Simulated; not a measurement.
# Charge states of In_S in InS

In on an S site (In_S) in InS (Pnnm), in a supercell of 64 atoms, by LDA, at geometries from PBEsol. Zero on the horizontal axis is the valence edge.

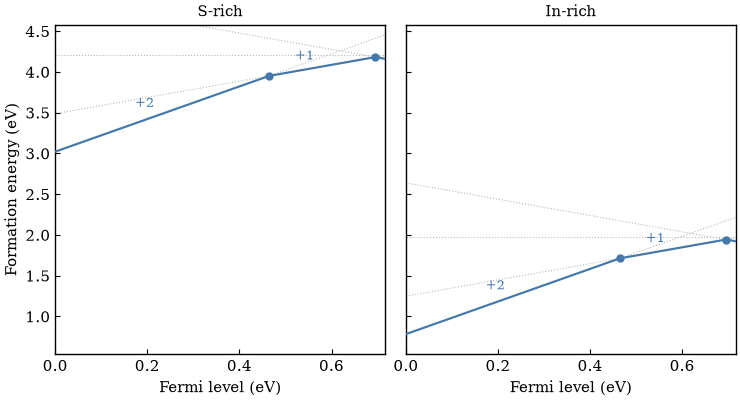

As the Fermi level rises through the gap, the lowest state goes +2 → +1 → −1. The transition levels are ε(+2/+1) = 0.46 eV and ε(+1/−1) = 0.70 eV, counted from the valence edge. 0 is never the lowest state: the defect goes from +1 straight to −1, which is called negative-U behaviour. ε(+1/−1) lies so close to a band edge that a cell of 64 atoms can't tell it from a shallow level. Going from S-rich to In-rich conditions lowers all formation energies by 2.24 eV and leaves the transition levels where they are. Dotted lines continue the other charge states. Each limit is set by that element alone; where another compound of these elements is stable, the true range is narrower. Charge states from +2 to −2 were run. In charge state −2 carriers would sit in a band of the host, so it is left out. Charged states carry corrections for the periodic images and the potential's zero, of up to 0.46 eV. The gap of 0.72 eV is that of LDA, which is as a rule too small; with a hybrid functional levels can move by several tenths of an eV too.

Values given without a source come from calculations.

Wall times in the study that this comes from, which may hold more runs than are used here, all on 4 threads of Arm Neoverse V1, shared host:

| run | level | formula | atoms | charge | k-mesh | cutoff | wall time |
| --- | --- | --- | --- | --- | --- | --- | --- |
| SCF and fields at the nuclei | LDA, spin-polarised | In33S31 | 64 | -2 | 1×1×1 | 420 eV | 1.8 min |
| SCF | LDA | In33S31 | 64 | -1 | 1×1×1 | 420 eV | 52 s |
| SCF and fields at the nuclei | LDA, spin-polarised | In33S31 | 64 | 0 | 1×1×1 | 420 eV | 1.7 min |
| SCF | LDA | In33S31 | 64 | +1 | 1×1×1 | 420 eV | 50 s |
| SCF and fields at the nuclei | LDA, spin-polarised | In33S31 | 64 | +2 | 1×1×1 | 420 eV | 1.8 min |
| SCF and fields at the nuclei | LDA, spin-polarised | In33S31 | 64 | -1 | 1×1×1 | 420 eV | 1.8 min |
| SCF and fields at the nuclei | LDA, spin-polarised | In33S31 | 64 | +1 | 1×1×1 | 420 eV | 1.8 min |
| SCF and bands | LDA | InS | 8 | 0 | 2×1×4 | 420 eV | 50 s |
| place-levels (post-processing) | LDA | In33S31 | 64 | 0 | – | – | 0.52 s |

Each time is that of one step. Some steps read the files of earlier runs, which need not all be listed here.
